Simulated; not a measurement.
## C2H6SiZn: single-point calculation

System: C2H6SiZn.
Method: RKS PBE-QIDH (frozen core with 3s3p of Cu, Zn)/def2-TZVPP.

The geometry comes from this level: PBE0-D4/def2-TZVP.

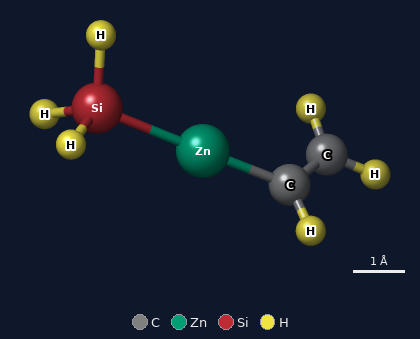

The input geometry (ball-and-stick view, seen at a tilt). Sticks mark near contacts. Bond lengths as drawn: C–C 1.33 Å, C–H 1.09 Å, C–Zn 1.94 Å, H–Si 1.49 Å and Si–Zn 2.37 Å.

### Input file
```yaml
crystal:
  periodic: [false, false, false]
  atoms:
    - {symbol: C, position_ang: [-2.267130, 0.253732, 1.234505]}
    - {symbol: C, position_ang: [-1.201218, 0.974223, 0.882962]}
    - {symbol: Zn, position_ang: [0.308844, 0.246094, -0.091930]}
    - {symbol: Si, position_ang: [2.137664, -0.680738, -1.284724]}
    - {symbol: H, position_ang: [-3.106481, 0.680340, 1.782394]}
    - {symbol: H, position_ang: [-2.365643, -0.803249, 0.996956]}
    - {symbol: H, position_ang: [-1.215722, 2.024784, 1.176539]}
    - {symbol: H, position_ang: [1.770409, -1.039668, -2.685420]}
    - {symbol: H, position_ang: [3.285745, 0.268502, -1.369920]}
    - {symbol: H, position_ang: [2.653530, -1.924019, -0.641361]}
basis:
  gaussian: {orbitals: def2-TZVPP}
hamiltonian: {xc: {name: PBE-QIDH}}
correlation: {frozen_orbitals: {C: 1, H: 0, Si: 5, Zn: 9}}
```

Run on 4 threads of AMD EPYC, 15 GiB of memory available, shared host.

Command:
```bash
dft run in.yaml --threads 4 --pin off --events-out ev --progress --plain --max-ram 10444MiB
```

### The program's output
```
Functional definition: PBE-QIDH
  name "PBE-QIDH"
  cite "Brémond, Sancho-García, Pérez-Jiménez & Adamo, J. Chem. Phys. 141, 031101 (2014) doi:10.1063/1.4890314"
  cite "Perdew, Burke & Ernzerhof, Phys. Rev. Lett. 77, 3865 (1996) doi:10.1103/PhysRevLett.77.3865"
  parameter a = 3^(-1/3)
  parameter c = 1/3
  exchange = (1 - a)*pbe_x + a*exact_x
  correlation = (1 - c)*pbe_c + c*(mp2_os + mp2_ss)
1530 factors; integrals over basis functions are off by at most 1.2e-3 eV
mean field evaluation 1: about -58433.1863 eV, gradient 3.9e1 eV
mean field evaluation 2: about -58433.4368 eV, gradient 3.9e1 eV
mean field evaluation 4: about -58437.0540 eV, gradient 8.5e0 eV
mean field evaluation 8: about -58437.1130 eV, gradient 4.7e-1 eV
mean field evaluation 16: about -58437.1134 eV, gradient 2.1e-4 eV
mean field -58437.11336603 eV, -2147.5243061034 hartree, gradient 3.3e-6 eV, S^2 0.000000; 0 other end points of the search recorded, 0 dependent functions left out
16 core orbitals not correlated: weight in the atoms' cores, before any rotation towards them, 1.000 or more for the frozen orbitals, at most 0.000 for the correlated occupied ones
reference -58437.11338110 eV, -2147.5243066573 hartree; 15, 15 occupied and 221, 221 virtual orbitals, 1530 factors
second order -29.35487893 eV of doubles, -0.00000000 eV of singles
Total energy: -58446.89834074 eV, -2147.8838972917 hartree
```

### Summary

```csv
quantity,value
outcome,converged
total energy,−58446.8983 eV
mean-field energy,−58437.1134 eV
SCF solution under orbital rotations,stable
wall time,4.7 s (CPU time 18 s)
peak memory,0.64 GiB
```
